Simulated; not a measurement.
# CH₇BSi₂: a spread of methods and bases, part 2 of 2

Gaussian basis; the settings change from run to run. The steps go on from the part before.

**7. wB97/pcseg-2**

This run has unrestricted orbitals, coordinates scaled by 1.12, a point charge of 2.00 e beside it.

The input, in.yaml:

```yaml
crystal:
  periodic: [false, false, false]
  atoms:
    - {symbol: B, position_ang: [-0.447688, 1.046325, -1.374139]}
    - {symbol: Si, position_ang: [-0.003953, 1.266928, 0.842603]}
    - {symbol: C, position_ang: [0.773013, -0.715066, 0.853585]}
    - {symbol: Si, position_ang: [-0.298821, -1.175891, -0.927180]}
    - {symbol: H, position_ang: [-0.593537, 1.834785, -2.438399]}
    - {symbol: H, position_ang: [-1.467212, 1.307494, 1.653708]}
    - {symbol: H, position_ang: [0.973463, 2.467392, 1.470582]}
    - {symbol: H, position_ang: [0.593539, -1.408743, 1.841189]}
    - {symbol: H, position_ang: [1.975145, -0.685306, 0.611792]}
    - {symbol: H, position_ang: [0.401888, -2.278166, -1.968734]}
    - {symbol: H, position_ang: [-1.832478, -1.723593, -0.541933]}
basis:
  gaussian: {orbitals: pcseg-2, point_charges: [{charge: 2.00, position_ang: [6.150, -0.648, -0.130]}]}
magnetization: {spin_polarized: true, initial_magnetization: 0}
hamiltonian: {xc: {name: wB97}}
output: {forces: true}
```

The run is started by

```console
$ dft run in.yaml --threads 2 --pin off --events-out ev --progress --plain --max-ram 4352MiB
```

What it wrote (excerpt; [...] marks lines left out):

```text
Functional definition: wB97
  name "wB97"
  cite "Chai & Head-Gordon, J. Chem. Phys. 128, 084106 (2008) doi:10.1063/1.2834918"
  cite "Becke, J. Chem. Phys. 107, 8554 (1997) doi:10.1063/1.475007"
[...]
  # The coefficients of nought are those of the uniform gas.
[...]
      + integral(e_c_pw_opposite_spin*poly(b97_u_opposite, 1, cos1, cos2, cos3, cos4))
1218 factors; their error is unknown
409 factors; integrals over basis functions are off by at most 3.2e-5 eV
[...]
mean field -17578.75045728 eV, -646.0071640000 hartree, gradient 6.1e-5 eV, S^2 0.000000; 0 other end points of the search recorded, 0 dependent functions left out
[...]
reference -17578.75043947 eV, -646.0071633454 hartree; 23, 23 occupied and 203, 203 virtual orbitals, 1218 factors
Total energy: -17578.75043947 eV, -646.0071633454 hartree
Atom 0 at    -0.447688     1.046325    -1.374139 Å, force     0.514175    -0.434121     0.512667 eV/Å
Atom 1 at    -0.003953     1.266928     0.842603 Å, force    -0.614583    -0.574283     0.004431 eV/Å
Atom 2 at     0.773013    -0.715066     0.853585 Å, force     0.286277     0.080246    -0.158339 eV/Å
Atom 3 at    -0.298821    -1.175891    -0.927180 Å, force    -0.510091     0.262935     0.609474 eV/Å
Atom 4 at    -0.593537     1.834785    -2.438399 Å, force     0.252112    -1.563744     2.117178 eV/Å
Atom 5 at    -1.467212     1.307494     1.653708 Å, force     2.220592    -0.122184    -1.128875 eV/Å
Atom 6 at     0.973463     2.467392     1.470582 Å, force    -1.228702    -1.773381    -0.915487 eV/Å
Atom 7 at     0.593539    -1.408743     1.841189 Å, force     0.439161     1.869889    -2.655004 eV/Å
Atom 8 at     1.975145    -0.685306     0.611792 Å, force    -2.706437    -0.065956     0.543107 eV/Å
Atom 9 at     0.401888    -2.278166    -1.968734 Å, force    -0.825633     1.583126     1.518247 eV/Å
Atom 10 at    -1.832478    -1.723593    -0.541933 Å, force     2.325434     0.753662    -0.494997 eV/Å
Dipole moment:    -0.546837     0.155771    -0.124393 e Å
```

Run time: 21 s. Hardware: 2 threads of Arm Neoverse V2, shared host; peak memory 0.55 GiB.

Largest force 3.277 eV/Å, dipole 2.80 D, ⟨S²⟩ 0.000.

**8. wB97X/pcseg-2**

Set apart from the defaults: high accuracy.

The input, in.yaml:

```yaml
crystal:
  periodic: [false, false, false]
  atoms:
    - {symbol: B, position_ang: [-0.399721, 0.934219, -1.226910]}
    - {symbol: Si, position_ang: [-0.003529, 1.131185, 0.752324]}
    - {symbol: C, position_ang: [0.690191, -0.638452, 0.762129]}
    - {symbol: Si, position_ang: [-0.266804, -1.049903, -0.827839]}
    - {symbol: H, position_ang: [-0.529944, 1.638201, -2.177142]}
    - {symbol: H, position_ang: [-1.310010, 1.167405, 1.476525]}
    - {symbol: H, position_ang: [0.869163, 2.203029, 1.313019]}
    - {symbol: H, position_ang: [0.529946, -1.257806, 1.643918]}
    - {symbol: H, position_ang: [1.763522, -0.611880, 0.546243]}
    - {symbol: H, position_ang: [0.358829, -2.034077, -1.757798]}
    - {symbol: H, position_ang: [-1.636141, -1.538922, -0.483869]}
basis:
  gaussian: {orbitals: pcseg-2}
hamiltonian: {xc: {name: wB97X}}
accuracy: high
```

Launched as before.

What it wrote (excerpt; [...] marks lines left out):

```text
Functional definition: wB97X
  name "wB97X"
  cite "Chai & Head-Gordon, J. Chem. Phys. 128, 084106 (2008) doi:10.1063/1.2834918"
  cite "Becke, J. Chem. Phys. 107, 8554 (1997) doi:10.1063/1.475007"
[...]
  # The coefficients of nought are those of the uniform gas.
[...]
      + exact_x_lr(omega)
[...]
      + integral(e_c_pw_opposite_spin*poly(b97_u_opposite, 1, cos1, cos2, cos3, cos4))
4150 factors; integrals over basis functions are off by at most 1.1e-8 eV
536 factors; integrals over basis functions are off by at most 2.4e-9 eV
[...]
mean field -17581.79475385 eV, -646.1190398356 hartree, gradient 5.6e-8 eV, S^2 0.000000; 0 other end points of the search recorded, 0 dependent functions left out
reference -17581.79474939 eV, -646.1190396716 hartree; 23, 23 occupied and 203, 203 virtual orbitals, 4150 factors
Total energy: -17581.79474939 eV, -646.1190396716 hartree
```

Wall time 51 s (2 threads of Arm Neoverse V2, shared host); peak memory 1.9 GiB.

**9. SVWN5/aug-cc-pVTZ**

Set apart from the defaults: atoms shaken by 0.08 Å.

The input, in.yaml:

```yaml
crystal:
  periodic: [false, false, false]
  atoms:
    - {symbol: B, position_ang: [-0.565323, 0.780959, -1.303192]}
    - {symbol: Si, position_ang: [0.047969, 1.066145, 0.685903]}
    - {symbol: C, position_ang: [0.656679, -0.712837, 0.596848]}
    - {symbol: Si, position_ang: [-0.211785, -1.078012, -0.717292]}
    - {symbol: H, position_ang: [-0.571420, 1.615405, -2.282128]}
    - {symbol: H, position_ang: [-1.359966, 1.033834, 1.374806]}
    - {symbol: H, position_ang: [0.768954, 2.261311, 1.169559]}
    - {symbol: H, position_ang: [0.650980, -1.349922, 1.688713]}
    - {symbol: H, position_ang: [1.785814, -0.587951, 0.462464]}
    - {symbol: H, position_ang: [0.344873, -2.103738, -1.873736]}
    - {symbol: H, position_ang: [-1.572748, -1.578331, -0.535042]}
basis:
  gaussian: {orbitals: aug-cc-pVTZ}
hamiltonian: {xc: {name: SVWN5}}
```

The command is unchanged.

What it wrote:

```text
Functional definition: SVWN5
  name "SVWN5"
  cite "Dirac, Proc. Camb. Phil. Soc. 26, 376 (1930) doi:10.1017/S0305004100016108"
  cite "Slater, Phys. Rev. 81, 385 (1951) doi:10.1103/PhysRev.81.385"
  cite "Vosko, Wilk & Nusair, Can. J. Phys. 58, 1200 (1980) doi:10.1139/p80-159"
  exchange = slater_x
  correlation = vwn5_c
1548 factors; their error is unknown
mean field evaluation 1: about -17482.7097 eV, gradient 7.9e1 eV
mean field evaluation 2: about -17433.9605 eV, gradient 1.3e2 eV
mean field evaluation 4: about -17498.2384 eV, gradient 9.6e0 eV
mean field evaluation 8: about -17498.5351 eV, gradient 8.5e-2 eV
mean field evaluation 16: about -17498.5077 eV, gradient 1.7e-4 eV
mean field -17498.50766933 eV, -643.0582959334 hartree, gradient 4.0e-5 eV, S^2 0.000000; 0 other end points of the search recorded, 0 dependent functions left out
reference -17498.50775898 eV, -643.0582992281 hartree; 23, 23 occupied and 330, 330 virtual orbitals, 1548 factors
Total energy: -17498.50775898 eV, -643.0582992281 hartree
```

Run time: 4.6 s. Hardware: 2 threads of Arm Neoverse V2, shared host; peak memory 0.59 GiB.

**10. B3LYP5/6-31G***

Options: a point charge of 2.00 e beside it, high accuracy.

The input, in.yaml:

```yaml
crystal:
  periodic: [false, false, false]
  atoms:
    - {symbol: B, position_ang: [-0.399721, 0.934219, -1.226910]}
    - {symbol: Si, position_ang: [-0.003529, 1.131185, 0.752324]}
    - {symbol: C, position_ang: [0.690191, -0.638452, 0.762129]}
    - {symbol: Si, position_ang: [-0.266804, -1.049903, -0.827839]}
    - {symbol: H, position_ang: [-0.529944, 1.638201, -2.177142]}
    - {symbol: H, position_ang: [-1.310010, 1.167405, 1.476525]}
    - {symbol: H, position_ang: [0.869163, 2.203029, 1.313019]}
    - {symbol: H, position_ang: [0.529946, -1.257806, 1.643918]}
    - {symbol: H, position_ang: [1.763522, -0.611880, 0.546243]}
    - {symbol: H, position_ang: [0.358829, -2.034077, -1.757798]}
    - {symbol: H, position_ang: [-1.636141, -1.538922, -0.483869]}
basis:
  gaussian: {orbitals: "6-31G*", point_charges: [{charge: 2.00, position_ang: [5.614, -0.973, -0.752]}]}
hamiltonian: {xc: {name: B3LYP5}}
accuracy: high
```

The command is unchanged.

What it wrote (excerpt; [...] marks lines left out):

```text
Functional definition: B3LYP5
  name "B3LYP5"
  cite "Stephens, Devlin, Chabalowski & Frisch, J. Phys. Chem. 98, 11623 (1994) doi:10.1021/j100096a001"
  cite "Becke, Phys. Rev. A 38, 3098 (1988) doi:10.1103/PhysRevA.38.3098"
  cite "Lee, Yang & Parr, Phys. Rev. B 37, 785 (1988) doi:10.1103/PhysRevB.37.785"
  cite "Vosko, Wilk & Nusair, Can. J. Phys. 58, 1200 (1980) doi:10.1139/p80-159"
[...]
1944 factors; integrals over basis functions are off by at most 3.5e-9 eV
[...]
mean field -17576.62268428 eV, -645.9289697846 hartree, gradient 4.8e-8 eV, S^2 0.000000; 0 other end points of the search recorded, 0 dependent functions left out
reference -17576.62273027 eV, -645.9289714746 hartree; 23, 23 occupied and 59, 59 virtual orbitals, 1944 factors
Total energy: -17576.62273027 eV, -645.9289714746 hartree
```

Run time: 4.4 s. Hardware: 2 threads of Arm Neoverse V2, shared host.

**11. The runs in one table**

```csv
level,charge,multiplicity,geometry,functions,energy (eV),time
rPW86-PBE/def2-TZVP,0,1,shaken,178,-17627.264,8 s
PBE/x2c-TZVPPall,0,3,"relaxed, point charge",244,-17603.608,41 s
wB97X-V/def2-mTZVPP,0,1,relaxed,127,-17578.911,9.5 s
PBE/def2-SVPD,0,1,"shaken, point charge",144,-17564.118,2.2 s
wB97X-V/cc-pVTZ-DK,0,1,relaxed,226,-17613.028,46 s
wB97/pcseg-2,0,1,"scaled, point charge",226,-17578.750,21 s
wB97X/pcseg-2,0,1,relaxed,226,-17581.795,51 s
SVWN5/aug-cc-pVTZ,0,1,shaken,353,-17498.508,4.6 s
B3LYP5/6-31G*,0,1,"relaxed, point charge",82,-17576.623,4.4 s
```

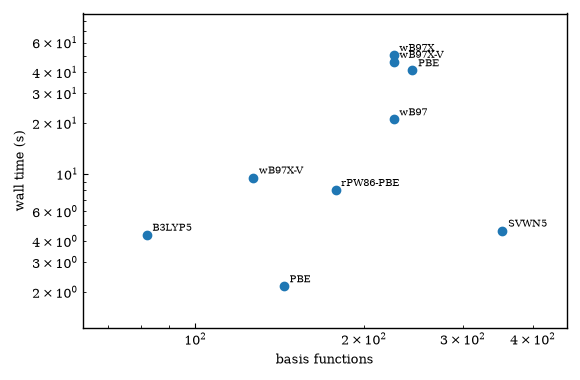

Wall time against the number of basis functions (shared host).

**12. What came out**

What follows sums up all 2 parts.

| quantity | value |
| --- | --- |
| runs | 9 |
| quickest | PBE/def2-SVPD, 2.2 s |
| slowest | wB97X/pcseg-2, 51 s |
| spread of total energies, same state and geometry | 34.1 eV |
| dipole, same state and geometry | 0.47 to 0.49 D |

In words: wB97X/pcseg-2 took 23 times as long as PBE/def2-SVPD. The jobs differ in tasks and options as well as level. The totals spread over 34 eV; they can't be compared across methods or bases. Some of these runs are scalar-relativistic and others not, which shifts the totals of all-electron atoms past neon by eV; core potentials, where a basis has them, take the core out of the total altogether. At the PBE0-D4/def2-TZVP geometry and in the same state, runs without warnings or point charges leave forces up to 0.34 eV/Å (wB97X-V/def2-mTZVPP), against 13.9 eV/Å where the atoms were moved.
